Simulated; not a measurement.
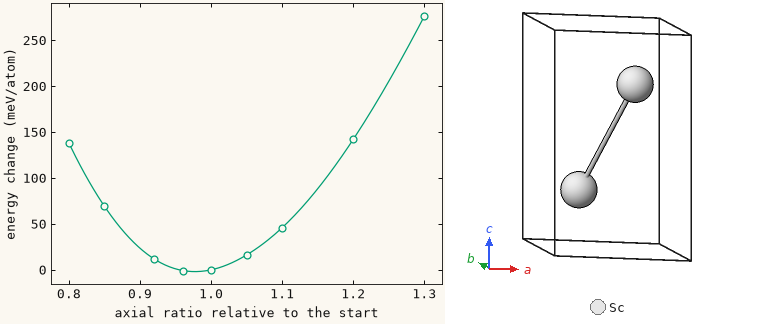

The figure shows the energy change against relative axial ratio for Sc, space group P6_3/mmc (No. 194). The cell is drawn beside the plot.

Structure:
```
CELL_PARAMETERS angstrom
3.30880 0.00000 0.00000
-1.65440 2.86550 0.00000
0.00000 0.00000 5.26800
ATOMIC_POSITIONS crystal
Sc 0.33333 0.66667 0.25000
Sc 0.66667 0.33333 0.75000
```

Calculation: deformation of a crystal at fixed volume, lengths along the axis scaled against those across it, fractional coordinates fixed, by plane-wave density functional theory with PAW datasets, free energies less that of the undisturbed cell; scalar-relativistic. Level: PBEsol, no spin polarisation.

| setting | value |
| --- | --- |
| wave cutoff | 420 eV |
| k mesh | 18×18×10 |
| occupations | Gaussian |
| smearing width | 0.15 eV |
| k shift | (0, 0, 0) (mesh steps) |
| start | as given |
| path | axial |
| axis direction | (0, 0, 1) (Cartesian unit vector) |

**Where is the energy change lowest, and are there other minima?**

The lowest computed point is at relative axial ratio 0.96 (−1 meV/atom), and no other minimum shows.

Limits of the calculation: reference crystal is not relaxed; the atomic fractions, and in a volume scan the shape, are frozen while scaling, which makes layered, chain and framework solids too stiff.

Timing: 9 of the runs behind this (PBEsol single point; inputs of 2 atoms) took 2.1 to 2.3 s of wall time each (median 2.2 s), on one thread (processor not recorded). The program was a development build.
